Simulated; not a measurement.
## Phonons of LaHg (Pm-3m) against volume

Aim: how the phonons of LaHg (Pm-3m) shift with volume, and the thermal expansion that follows.

Calculated with an electronic-structure code; DFT PBEsol, scalar-relativistic, plane waves, PAW; PAW set soft_1.

## Step 1: The starting structure

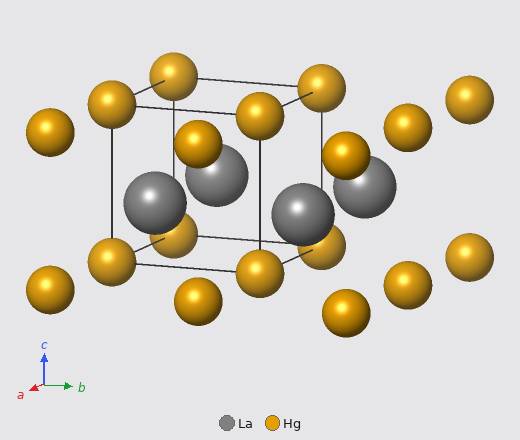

Start, viewed slightly off an axis; lanthanum grey, mercury orange. 2×2×1 cells are drawn. Some periodic images of atoms are drawn too.

## Step 2: Response at finite wavevector

The cell comes from relaxations at this level that are not shown. Stability and thermal properties need the whole zone. Linear response on a 4×4×4 q mesh gives force constants as far as a supercell of that size would.

File input.yaml:

```yaml
crystal:
  lattice:
    - [3.836386976, 0.0, 0.0]
    - [0.0, 3.836386976, 0.0]
    - [0.0, 0.0, 3.836386976]
  atoms:
    - { symbol: La, position: [0.5, 0.5, 0.5] }
    - { symbol: Hg, position: [0.0, 0.0, 0.0] }
kpoints:
  mp_grid: { grid: [12, 12, 12] }
hamiltonian:
  xc: pbesol
  pseudopotentials: { kind: paw, paw: { folder: soft_1 }, xc_functional: pbe }
scf:
  occupations: { method: methfessel_paxton, width: 0.2 }
output:
  eigenvalues: true
phonons:
  method: dfpt
  qmesh: [4, 4, 4]
  temperatures: { t_max: 1000, t_step: 50 }
  qpath:
    path:
      - [[0.0, 0.0, 0.0], [0.0, 0.5, 0.0], [0.5, 0.5, 0.0], [0.0, 0.0, 0.0], [0.5, 0.5, 0.5], [0.0, 0.5, 0.0]]
      - [[0.5, 0.5, 0.5], [0.5, 0.5, 0.0]]
    npoints: 10
```

Started as:

```console
$ dft run input.yaml --threads 4 --pin off --max-ram 10240MiB --backend cpu --events-out ev --progress --plain --runs-dir out
```

Numbers of over 12 decimals in the logs are rounded to 6 here.

What it wrote:

```text
Engine: dft, x86_64-unknown-linux-gnu
Pseudopotentials: kind: paw
Pseudopotential: La, paw, valence charge 11, recommended cutoff 420 eV (normal), soft_1/La.paw
Pseudopotential: Hg, paw, valence charge 20, recommended cutoff 420 eV (normal), soft_1/Hg.paw
Functional definition: PBEsol
  exchange = pbesol_x
  correlation = pbesol_c
Crystal: 2 atoms, lattice volume = 56.463 Å³
Basis set: ecut = 420 eV, 1141 PW (Γ), exchange–correlation on 54×54×54 points (8 copies of the dense FFT grid, shifted against one another)
Bands: 20, of which v1, the nominal top of the filled ones, is band 16 counted from 1 (15 counted from 0)
Symmetry: 48 space group operations
k-points: 84 of 1728
Non-local potential: La, projectors of the file, l = 0: 3, l = 1: 2, l = 2: 2, l = 3: 3
Non-local potential: Hg, projectors of the file, l = 0: 3, l = 1: 2, l = 2: 2, l = 3: 1
PAW form: soft (Blöchl's): semilocal exchange-correlation on the pseudo side does not see the compensation charge
PAW frozen core: La, regenerated for the run's functional, and the local potential with it (the file was generated under x = pbe(κ = 0.804, μ = 0.219515), c = pbe(β = 0.066725))
PAW frozen core: Hg, regenerated for the run's functional, and the local potential with it (the file was generated under x = pbe(κ = 0.804, μ = 0.219515), c = pbe(β = 0.066725))
PAW one-centre angular grid: La, 590 points (default); XC on 64 Gauss nodes
PAW one-centre angular grid: Hg, 590 points (default); XC on 64 Gauss nodes
Initial density: superposition of atomic densities (chi_scale 0.1, normalization cell, long waves kept (reshape's long-wave potential 0.00 eV rms))
Initial wavefunctions: pseudopotential atomic-orbital guess
Functional: x = pbesol(κ = 0.804, μ = 0.123457), c = pbesol(β = 0.046)
SCF iter   1: F=—  HF=-19835.868293 eV  |F-HF|=—  |Δ(HF+E_count)|=         —  Δρ=1.19e-1  dr2=1.61e1  ethr=3.10e-3  ⟨swp⟩=6.0  Hψ=23181  notcnv=0  defer=29
automatic band count: the SCF goes on with 24 bands, as 20 were too few: the levels above may hold too much charge
automatic band count: the SCF goes on with 32 bands, as 24 were too few: they end inside the smearing window of the response
preconditioner: auto → Kerker (q_TF=auto, 2.469 Å⁻¹)  [metal: Δε(μ)=0.004 eV  Ē_g=11.211 eV  σ=0.200 eV  W_gap=0.01  n_scr=18 (ndim 8)  ℏωp=22.6 eV  f_vac=0.000  D(μ)=3.97/eV (n_scr^D=32)]
SCF iter   2: F=—  HF=-19833.920518 eV  |F-HF|=—  |Δ(HF+E_count)|=    1.95e0  S|Δr|=    0.00e0  Δρ=6.65e-2  dr2=5.85e0  ethr=3.10e-3  ⟨swp⟩=2.0  Hψ=5035  notcnv=0  defer=320
SCF iter   3: F=—  HF=-19832.833740 eV  |F-HF|=—  |Δ(HF+E_count)|=    1.09e0  S|Δr|=    0.00e0  Δρ=3.38e-2  dr2=1.21e0  ethr=3.10e-3  ⟨swp⟩=2.3  Hψ=4972  notcnv=0  defer=324
SCF iter   4: F=—  HF=-19832.577719 eV  |F-HF|=—  |Δ(HF+E_count)|=   2.56e-1  S|Δr|=    0.00e0  Δρ=1.38e-2  dr2=1.18e-1  ethr=3.10e-3  ⟨swp⟩=2.3  Hψ=4179  notcnv=0  defer=329
SCF iter   5: F=—  HF=-19832.537606 eV  |F-HF|=—  |Δ(HF+E_count)|=   4.01e-2  S|Δr|=    0.00e0  Δρ=3.32e-3  dr2=7.82e-3  ethr=3.79e-4  ⟨swp⟩=2.0  Hψ=4271  notcnv=0  defer=386
SCF iter   6: F=—  HF=-19832.534658 eV  |F-HF|=—  |Δ(HF+E_count)|=   2.95e-3  S|Δr|=    0.00e0  Δρ=5.70e-4  dr2=2.37e-4  ethr=2.52e-5  ⟨swp⟩=2.0  Hψ=4008  notcnv=0  defer=386
SCF iter   7: F=—  HF=-19832.534615 eV  |F-HF|=—  |Δ(HF+E_count)|=   4.24e-5  S|Δr|=    0.00e0  Δρ=1.04e-4  dr2=7.28e-6  ethr=7.66e-7  ⟨swp⟩=2.0  Hψ=3068  notcnv=0  defer=386
SCF iter   8: F=—  HF=-19832.534599 eV  |F-HF|=—  |Δ(HF+E_count)|=   1.58e-5  S|Δr|=    0.00e0  Δρ=2.08e-5  dr2=2.69e-7  ethr=2.35e-8  ⟨swp⟩=2.0  Hψ=3351  notcnv=0  defer=386
SCF iter   9: F=—  HF=-19832.534601 eV  |F-HF|=—  |Δ(HF+E_count)|=   2.14e-6  S|Δr|=    0.00e0  Δρ=3.03e-6  dr2=4.10e-9  ethr=8.68e-10  ⟨swp⟩=2.0  Hψ=3344  notcnv=0  defer=387
SCF iter  10: F=—  HF=-19832.534601 eV  |F-HF|=—  |Δ(HF+E_count)|=  2.91e-10  S|Δr|=    0.00e0  Δρ=5.09e-7  dr2=1.29e-10  ethr=1.32e-11  ⟨swp⟩=2.0  Hψ=3409  notcnv=0  defer=387
SCF iter  11: F=—  HF=-19832.534601 eV  |F-HF|=—  |Δ(HF+E_count)|=  1.09e-11  S|Δr|=    0.00e0  Δρ=1.48e-7  dr2=1.35e-11  ethr=1.00e-12  ⟨swp⟩=13.1  Hψ=13807  notcnv=0
SCF iter  12: F=-19832.534601 eV  HF=-19832.534601 eV  |F-HF|=7.28e-12  |Δ(HF+E_count)|=  1.82e-11  S|Δr|=    0.00e0  Δρ=2.70e-8  dr2=3.55e-13  ethr=1.00e-12  ⟨swp⟩=5.0  Hψ=8019  notcnv=0
SCF 1 converged in 12 iterations: F = -19832.534601 eV  dr2 = 3.55e-13
  greatest PAW one-centre occupation: 1.000 electrons in one spin orbital (limit 2), on the Hg atom at site 1 (counted from 0), in its partial waves of l = 0
phonons: the bands overlap, so this run is a metal and interpolates without the dipole-dipole term. If the crystal is really an insulator or semiconductor, its LO-TO splitting is missing
NSCF: frozen V_eff on 84 k-points
NSCF: frozen V_eff on 196 k-points
DFPT response loops at q = (0, 0, 0) (fractional): preconditioner auto → Kerker (q_TF=auto, 2.469 Å⁻¹) (partly filled bands, converged f_vac=0.000); β = 1.00, the filter's whole step (`scf.mixing.beta` (0.50) is not read by the response loops under this deck's `scf.mixing.preconditioner`; to damp them name `kerker` or `kerker_dos`, under which they read `scf.mixing.beta`, and type it under 1.00, their step now; both keys bind the ground state too); Broyden in place of MSR1
NSCF: frozen V_eff on 1176 k-points
DFPT response loops at q = (0, 0, 0.25) (fractional): mixed as the last ones told, above
NSCF: frozen V_eff on 686 k-points
DFPT response loops at q = (0, 0, -0.5) (fractional): mixed as the last ones told, above
NSCF: frozen V_eff on 2016 k-points
DFPT response loops at q = (0, 0.25, 0.25) (fractional): mixed as the last ones told, above
NSCF: frozen V_eff on 1176 k-points
DFPT response loops at q = (0, 0.25, -0.5) (fractional): mixed as the last ones told, above
NSCF: frozen V_eff on 686 k-points
DFPT response loops at q = (0, -0.5, -0.5) (fractional): mixed as the last ones told, above
NSCF: frozen V_eff on 1872 k-points
DFPT response loops at q = (0.25, 0.25, 0.25) (fractional): mixed as the last ones told, above
NSCF: frozen V_eff on 2016 k-points
DFPT response loops at q = (0.25, 0.25, -0.5) (fractional): mixed as the last ones told, above
NSCF: frozen V_eff on 1176 k-points
DFPT response loops at q = (0.25, -0.5, -0.5) (fractional): mixed as the last ones told, above
NSCF: frozen V_eff on 392 k-points
DFPT response loops at q = (-0.5, -0.5, -0.5) (fractional): mixed as the last ones told, above
SCF converged after 12 iterations
Stability not checked: this state was not tested for a lower state beside it, because cold or Methfessel-Paxton smearing, or corrected tetrahedra, fill the levels in a way that the test cannot read (fill_not_monotonic; see scf.lower_state_search)
Free energy (F): -19832.534601 eV
Harris-Foulkes:  -19832.534601 eV  (|F-HF|=7.28e-12)
Internal energy: -19832.528291 eV  (E = F + TS)
E sigma→0 (E₀):  -19832.533024 eV
Entropy (-TS):   -0.006310 eV (-3.155 meV/atom)
Fermi energy:    13.762991 eV
--- Per-component energies (eV) ---
  E_band       = -438.882371
  E_kinetic    = 761.579628
  E_local      = -3230.105143  (includes V_loc(G=0)·N_el)
  E_nonlocal   = 173.618170
  E_hartree    = 1390.991364
  E_xc         = -351.809661
  E_vxc        = -395.095292  (∫ρ·V_xc dr)
  E_paw        = -15140.869894  (= ΣΔE_a)
  E_vpaw       = -530.862915  (= ΣTr[D̂ρ^β])
  E_aug_tail   = 0.000432  (compensation charges beyond the density's cutoff)
  E_ewald      = -3436.430934
  E_core_change = 0.497746  (= ΣΔE_core)
  E_smearing   = -0.006310  (= −TS)
  E_closure    = 0.000000  (closes the sum)
  Σ components = -19832.534601   (vs F -19832.534601, Δ=0.00e0)
--- Band table (eV; the first three rows and the last of 84) ---
  k-point 0: bands = [... 12 lower, 6.5821, 6.6536, 13.7042, 13.7042, 15.2186, 15.2186, 15.2186, 15.3256, ... 12 higher]
  k-point 1: bands = [... 12 lower, 6.5847, 6.7654, 13.6945, 13.7403, 15.1538, 15.2092, 15.2092, 15.3208, ... 12 higher]
  k-point 2: bands = [... 12 lower, 6.5917, 7.0866, 13.6676, 13.7099, 15.0056, 15.1707, 15.1707, 15.3077, ... 12 higher]
  k-point 83: bands = [... 12 lower, 6.9392, 10.9572, 11.5490, 11.5490, 11.5490, 15.3600, 15.3600, 15.3600, ... 12 higher]
--- Phonons (Γ-DFPT): 2 representative perturbations + reference (Σ response iterations 6) ---
  ASR residual: 4.692e-5 → 0.000e0 eV/Å²; symmetrization residual: 2.475e-5 eV/Å²
  ASR residual per site (eV/Å²): 2.90e-5 4.69e-5
  Γ frequencies (cm⁻¹): 0.00 0.00 0.00 80.63 80.63 80.63
--- Phonons (arbitrary-q DFPT): 10 irreducible q on the 4×4×4 mesh ---
  q = [0.0000, 0.0000, 0.0000] (star 1, of the zone-centre solve; hermiticity 2.52e-5, symmetrization 3.49e-11): -0.00 0.00 0.00 80.63 80.63 80.63
  q = [0.0000, 0.0000, 0.2500] (star 6, 4 solved perturbations in 1848 linear systems a pass and spin channel, the states on 588 of 1728 k-point pairs; hermiticity 1.75e-5, symmetrization 6.34e-12): 33.17 33.17 47.77 77.53 77.53 85.74
  q = [0.0000, 0.0000, -0.5000] (star 3, 4 solved perturbations in 1078 linear systems a pass and spin channel, the states on 343 of 1728 k-point pairs; hermiticity 1.32e-13, symmetrization 4.57e-12): 53.75 53.75 64.54 71.79 71.79 89.78
  q = [0.0000, 0.2500, 0.2500] (star 12, 4 solved perturbations in 3108 linear systems a pass and spin channel, the states on 1008 of 1728 k-point pairs; hermiticity 1.64e-5, symmetrization 4.25e-13): 14.88 40.91 56.24 71.69 85.67 88.97
  q = [0.0000, 0.2500, -0.5000] (star 12, 6 solved perturbations on 588 of 1728 k-point pairs; hermiticity 1.71e-5, symmetrization 1.69e-13): 29.42 37.25 54.49 63.43 94.24 100.02
  q = [0.0000, -0.5000, -0.5000] (star 3, 4 solved perturbations in 1078 linear systems a pass and spin channel, the states on 343 of 1728 k-point pairs; hermiticity 2.02e-5, symmetrization 9.59e-13): -25.08 -25.08 51.56 57.60 103.54 103.54
  q = [0.2500, 0.2500, 0.2500] (star 8, 2 solved perturbations on 936 of 1728 k-point pairs; hermiticity 1.05e-5, symmetrization 6.71e-12): 38.88 38.88 43.53 88.24 88.24 88.35
  q = [0.2500, 0.2500, -0.5000] (star 12, 4 solved perturbations in 3108 linear systems a pass and spin channel, the states on 1008 of 1728 k-point pairs; hermiticity 1.25e-5, symmetrization 1.55e-12): 19.25 40.89 53.61 85.56 90.79 101.98
  q = [0.2500, -0.5000, -0.5000] (star 6, 4 solved perturbations in 1848 linear systems a pass and spin channel, the states on 588 of 1728 k-point pairs; hermiticity 1.47e-5, symmetrization 1.68e-13): 34.71 34.71 56.81 75.41 106.73 106.73
  q = [-0.5000, -0.5000, -0.5000] (star 1, 2 solved perturbations on 196 of 1728 k-point pairs; hermiticity 2.02e-13, symmetrization 1.18e-11): 57.02 57.02 57.02 107.75 107.75 107.75
  sum rule: each row above includes the acoustic sum rule's correction from the zone centre's row sums; it moved no ω² by more than (0.25 cm⁻¹)²
  mesh force constants: q→R imaginary residual 3.57e-18; ASR residual 4.692e-5 → 0.000e0 eV/Å²; symmetrization residual 8.882e-16 eV/Å²
  interpolated dispersion: 62 rows × 6 modes
  density of states and harmonic sums: on the 16×16×16 q-mesh, interpolated from the force constants of a 4×4×4 supercell (no non-analytic term)
  largest difference from the sums on the solved wave vectors: F 2.10e-2 eV, S 2.48e-5 and C_V 4.06e-6 eV/K
  zero-point energy: 0.023368 eV/cell   skipped modes (ω ≤ 0): 26, of them read as no rigid motion or as one in doubt: 23 (9.521e-2 modes/cell left out, lowest -25.08 cm⁻¹)   left out of the sums: 1.60e-2 of the cell's modes: C_V's classical limit lies that fraction below 3 k_B per atom; for a crystal, a wire or a layer, F and S can be off by more, and a phonons.interpolated_qmesh denser along its periods is the remedy for the sampling
```

Wall time 5.7 min (4 threads of AMD EPYC 9R14 (Zen 4), shared host); peak memory 3.6 GiB.

This step gave:

```
volume per atom                                         : 28.23 Å³
gap on the k-mesh                                       : 0 eV
sum-rule residual before enforcement                    : 4.69e-5 eV/Å²
lowest frequency on the path                            : -25.08 cm⁻¹
point group                                             : m-3m
highest frequency on the path or at a solved wavevector : 107.8 cm⁻¹
highest optical mode at the zone centre (no LO-TO term) : 80.63 cm⁻¹
lowest optical zone-centre mode                         : 80.63 cm⁻¹
lowest mode on the q mesh (acoustic modes at Γ apart)   : -25.08 cm⁻¹
```

Frequencies (cm⁻¹) solved at each irreducible wavevector; negative means imaginary. Frequencies by wavevector, by row:

| q in reciprocal lattice units | star | mode 1 | mode 2 | mode 3 | mode 4 | mode 5 | mode 6 |
| --- | --- | --- | --- | --- | --- | --- | --- |
| 0 0 0 | 1 | 0 | 0 | 0 | 80.6 | 80.6 | 80.6 |
| 0 0 0.25 | 6 | 33.2 | 33.2 | 47.8 | 77.5 | 77.5 | 85.7 |
| 0 0 -0.5 | 3 | 53.8 | 53.8 | 64.5 | 71.8 | 71.8 | 89.8 |
| 0 0.25 0.25 | 12 | 14.9 | 40.9 | 56.2 | 71.7 | 85.7 | 89 |
| 0 0.25 -0.5 | 12 | 29.4 | 37.2 | 54.5 | 63.4 | 94.2 | 100 |
| 0 -0.5 -0.5 | 3 | -25.1 | -25.1 | 51.6 | 57.6 | 103.5 | 103.5 |
| 0.25 0.25 0.25 | 8 | 38.9 | 38.9 | 43.5 | 88.2 | 88.2 | 88.3 |
| 0.25 0.25 -0.5 | 12 | 19.2 | 40.9 | 53.6 | 85.6 | 90.8 | 102 |
| 0.25 -0.5 -0.5 | 6 | 34.7 | 34.7 | 56.8 | 75.4 | 106.7 | 106.7 |
| -0.5 -0.5 -0.5 | 1 | 57 | 57 | 57 | 107.8 | 107.8 | 107.8 |

Symmetry leaves 10 wavevectors to solve. The lowest mode among them, the acoustic zeros apart, lies at q = (0, -0.5, -0.5) and is imaginary, 25.1i cm⁻¹, so the energy falls along it.

## Step 3: Relaxing at another volume, volume ratio 0.97

The volume is scaled by 0.97 and held; symmetry leaves nothing to relax, so this is a single point. The modes can then be followed against volume.

input.yaml, the sections that differ from step 2:

```yaml
crystal:
  lattice:
    - [3.7976329428, 0.0, 0.0]
    - [0.0, 3.7976329428, 0.0]
    - [0.0, 0.0, 3.7976329428]
  atoms:
    - { symbol: La, position: [0.5, 0.5, 0.5] }
    - { symbol: Hg, position: [0.0, 0.0, 0.0] }
output:
  forces: true
  stress: true
  eigenvalues: true
# kpoints, hamiltonian, scf: as in step 2
# phonons: removed
```

What it wrote:

```text
[...]
Crystal: 2 atoms, lattice volume = 54.770 Å³
Basis set: ecut = 420 eV, 1045 PW (Γ), exchange–correlation on 54×54×54 points (8 copies of the dense FFT grid, shifted against one another)
Bands: 20, of which v1, the nominal top of the filled ones, is band 16 counted from 1 (15 counted from 0)
Symmetry: 48 space group operations
[...]
k-points: 84 of 1728
[...]
k-point 0: bands = [... 12 lower, 7.0157, 7.0484, 14.2082, 14.2082, 15.7967, 15.7967, 15.7967, 15.9063, ... 4 higher]
  k-point 1: bands = [... 12 lower, 7.0185, 7.1659, 14.1961, 14.2491, 15.7282, 15.7855, 15.7855, 15.9016, ... 4 higher]
  k-point 2: bands = [... 12 lower, 7.0259, 7.5021, 14.1624, 14.2327, 15.5694, 15.7394, 15.7394, 15.8885, ... 4 higher]
  k-point 83: bands = [... 12 lower, 7.3956, 11.4629, 11.9545, 11.9545, 11.9545, 15.9496, 15.9496, 15.9496, ... 4 higher]
[key lines of the parts left out:]
SCF converged after 9 iterations
Free energy (F): -19832.525000 eV
Fermi energy:    14.268319 eV
P = ⅓ Tr σ = 1.8764 GPa (18.764 kbar)
```

The job ended after 1.3 s (4 threads; peak memory 0.49 GiB; 4.2 s of CPU time).

Numbers from this step:

* pressure: 1.876 GPa
* volume per atom: 27.38 Å³

The run ends at a pressure of 1.88 GPa.

## Step 4: Phonons at the other volume, volume ratio 0.97

The phonons are repeated at this volume on the same k and q meshes.

input.yaml: that of step 3 with these lines changed.

```diff
@@ -16,4 +16,11 @@
 output:
-  forces: true
-  stress: true
   eigenvalues: true
+phonons:
+  method: dfpt
+  qmesh: [4, 4, 4]
+  temperatures: { t_max: 1000, t_step: 50 }
+  qpath:
+    path:
+      - [[0.0, 0.0, 0.0], [0.0, 0.5, 0.0], [0.5, 0.5, 0.0], [0.0, 0.0, 0.0], [0.5, 0.5, 0.5], [0.0, 0.5, 0.0]]
+      - [[0.5, 0.5, 0.5], [0.5, 0.5, 0.0]]
+    npoints: 10
```

What it wrote:

```text
[...]
Crystal: 2 atoms, lattice volume = 54.770 Å³
Basis set: ecut = 420 eV, 1045 PW (Γ), exchange–correlation on 54×54×54 points (8 copies of the dense FFT grid, shifted against one another)
Bands: 20, of which v1, the nominal top of the filled ones, is band 16 counted from 1 (15 counted from 0)
Symmetry: 48 space group operations
k-points: 84 of 1728
[...]
SCF iter   1: F=—  HF=-19835.918618 eV  |F-HF|=—  |Δ(HF+E_count)|=         —  Δρ=1.21e-1  dr2=1.63e1  ethr=3.10e-3  ⟨swp⟩=6.0  Hψ=23059  notcnv=0  defer=30
[...]
SCF iter  11: F=-19832.525000 eV  HF=-19832.525000 eV  |F-HF|=0.00e0  |Δ(HF+E_count)|=  7.28e-12  S|Δr|=    0.00e0  Δρ=9.03e-8  dr2=4.13e-12  ethr=1.00e-12  ⟨swp⟩=13.0  Hψ=14442  notcnv=0
SCF 1 converged in 11 iterations: F = -19832.525000 eV  dr2 = 4.13e-12
[...]
NSCF: frozen V_eff on 84 k-points
[...]
SCF converged after 11 iterations
[...]
Free energy (F): -19832.525000 eV
[...]
Internal energy: -19832.520286 eV  (E = F + TS)
E sigma→0 (E₀):  -19832.523821 eV
Entropy (-TS):   -0.004714 eV (-2.357 meV/atom)
Fermi energy:    14.268321 eV
[...]
--- Band table (eV; the first three rows and the last of 84) ---
  k-point 0: bands = [... 12 lower, 7.0157, 7.0484, 14.2082, 14.2082, 15.7967, 15.7967, 15.7967, 15.9063, ... 12 higher]
  k-point 1: bands = [... 12 lower, 7.0184, 7.1659, 14.1961, 14.2491, 15.7282, 15.7855, 15.7855, 15.9016, ... 12 higher]
  k-point 2: bands = [... 12 lower, 7.0259, 7.5021, 14.1624, 14.2327, 15.5694, 15.7394, 15.7394, 15.8885, ... 12 higher]
  k-point 83: bands = [... 12 lower, 7.3955, 11.4629, 11.9545, 11.9545, 11.9545, 15.9496, 15.9496, 15.9496, ... 12 higher]
[...]
ASR residual: 1.140e-5 → 0.000e0 eV/Å²; symmetrization residual: 2.674e-5 eV/Å²
  ASR residual per site (eV/Å²): 1.14e-5 7.38e-6
  Γ frequencies (cm⁻¹): 0.00 0.00 0.00 87.59 87.59 87.59
--- Phonons (arbitrary-q DFPT): 10 irreducible q on the 4×4×4 mesh ---
[...]
interpolated dispersion: 62 rows × 6 modes
[...]
```

Elapsed: 5.5 min, on 4 threads; peak memory 3.5 GiB.

Numbers from this step:

* sum-rule residual before enforcement: 1.14e-5 eV/Å²
* lowest frequency on the path: -31.68 cm⁻¹
* highest frequency on the path or at a solved wavevector: 113.6 cm⁻¹
* highest optical mode at the zone centre (no LO-TO term): 87.59 cm⁻¹
* lowest optical zone-centre mode: 87.59 cm⁻¹
* lowest mode on the q mesh (acoustic modes at Γ apart): -31.68 cm⁻¹

Frequencies (cm⁻¹) solved at each irreducible wavevector; negative means imaginary. Frequencies by wavevector, by row:

| q in reciprocal lattice units | star | mode 1 | mode 2 | mode 3 | mode 4 | mode 5 | mode 6 |
| --- | --- | --- | --- | --- | --- | --- | --- |
| 0 0 0 | 1 | 0 | 0 | 0 | 87.6 | 87.6 | 87.6 |
| 0 0 0.25 | 6 | 35.3 | 35.3 | 50.5 | 83.9 | 83.9 | 92.2 |
| 0 0 -0.5 | 3 | 58.2 | 58.2 | 69.1 | 76.5 | 76.5 | 95.6 |
| 0 0.25 0.25 | 12 | 11 | 44 | 60.5 | 77.7 | 91.1 | 96.7 |
| 0 0.25 -0.5 | 12 | 29.2 | 38.1 | 58.7 | 68.4 | 101.4 | 106.9 |
| 0 -0.5 -0.5 | 3 | -31.7 | -31.7 | 55.6 | 63.1 | 110.6 | 110.6 |
| 0.25 0.25 0.25 | 8 | 40.6 | 40.6 | 45.6 | 95.1 | 95.2 | 95.2 |
| 0.25 0.25 -0.5 | 12 | 18.1 | 42 | 58.4 | 90.5 | 98.2 | 108.9 |
| 0.25 -0.5 -0.5 | 6 | 34.9 | 34.9 | 61.5 | 80.2 | 113.3 | 113.3 |
| -0.5 -0.5 -0.5 | 1 | 61.9 | 61.9 | 61.9 | 112.9 | 112.9 | 112.9 |

The highest optical mode at the zone centre (no LO-TO term) is 87.6 cm⁻¹, +7.0 cm⁻¹ against the base run.

(Continued in part 2 of 2.)

[Logs are printed without paths, hosts, clocks, repeated set-up lines and the standing remarks that a program may print on its own settings, such as how far it seeks lower states.]

[Hosts, paths, dates, database ids (printed as entryN), source tags and the programs' standing remarks are cut or masked in the printed files.]
